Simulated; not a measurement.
## SrHfO3, mode at q = (0, -0.5, -0.5) of 163.6i cm⁻¹, pattern of space group no. 127: energy from the parent against largest atomic shift, fitted and tested on a withheld row

System: SrHfO3, mode at q = (0, -0.5, -0.5) of 163.6i cm⁻¹, pattern of space group no. 127, 2 Sr, 2 Hf and 6 O in the cell. Cell as run: a = 4.106, b = 5.807, c = 5.807 Å, angles 90.0, 90.0, 90.0°, 10 atoms. From the study “SrHfO3 (Pm-3m): following an unstable mode”.

Method: DFT PBEsol, scalar-relativistic, plane waves, PAW; PAW set soft_1. Settings shared by all rows: cutoff 420 eV. Each path keeps the symmetry of its pattern, so a lower phase may lie along a pattern not tried. Spin-orbit coupling is left out, which can matter for the heavy elements here.

Computed values, one withheld:

```csv
largest atomic shift (Å),energy from the parent (meV/atom)
0,0.00
0.04,-0.50
0.08,-1.97
0.14,-5.75
0.22,-12.74
0.32,-21.41
0.45,?
0.6,5.50
```

**Question.** What energy from the parent should the row at largest atomic shift = 0.45 Å hold? Fit a suitable law to the other rows.

**Law.** Measured from the parent, where it is zero, the energy is expanded in even powers of the amplitude, as for a mode whose two signs are alike. In symbols, E = c2 u² + c4 u⁴ + c6 u⁶, with energy from the parent in meV/atom.

**Fit.** Least squares on 6 rows gives c2 = -313.992, c4 = 1068.28 and c6 = -426.785.

```csv
largest atomic shift (Å),computed,fit,computed − fit
0.04,-0.50,-0.500,0.000
0.08,-1.97,-1.966,-0.004
0.14,-5.75,-5.747,-0.003
0.22,-12.74,-12.743,0.003
0.32,-21.41,-21.409,-0.001
0.6,5.50,5.500,0.000
```

The quadratic term is negative, so the parent is unstable along this mode; the fit's minimum lies at u = 0.404 Å, 24.6 meV/atom down.

**Prediction.** At largest atomic shift = 0.45 Å the law predicts -23.321 meV/atom. The computed value is -23.52 meV/atom, 0.199 below the prediction (0.9 % of it). The row lies between fitted rows, so this is an interpolation. The miss is 82 times the rms residual of the fit, 0.002.

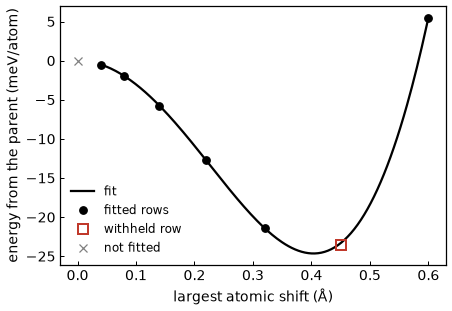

The rows, the fitted law and the withheld row.

Measured cost of this study's runs, whether or not they are used above (PBEsol, SrHfO3, cutoff 420 eV), all on 4 threads of Arm Neoverse V1, shared host:

| run | atoms | k-mesh | q-mesh | runs | wall time |
| --- | --- | --- | --- | --- | --- |
| SCF | 5 | 4×4×4 | – | 1 | 0.84 s |
| cell relaxation | 5 | 6×6×6 | – | 1 | 4.5 s |
| cell relaxation | 5 | 8×8×8 | – | 1 | 5.7 s |
| DFPT phonons and Raman tensors | 5 | 8×8×8 | – | 1 | 3.3 min |
| DFPT phonons | 5 | 8×8×8 | 4×4×4 | 3 | 17 to 19 min each |
| SCF | 5 | 8×8×8 | – | 2 | 1.7 to 2.1 s each |
| SCF | 10 | 6×6×6 | – | 24 | 3.2 to 9.2 s each |
| cell relaxation | 10 | 6×6×6 | – | 6 | 12 to 83 s each |
| SCF | 10 | 6×4×4 | – | 8 | 4.9 to 5.5 s each |

[Logs are printed without paths, hosts, clocks, repeated set-up lines and the standing remarks that a program may print on its own settings, such as how far it seeks lower states.]

[Hosts, paths, dates, database ids (printed as entryN), source tags and the programs' standing remarks are cut or masked in the printed files.]
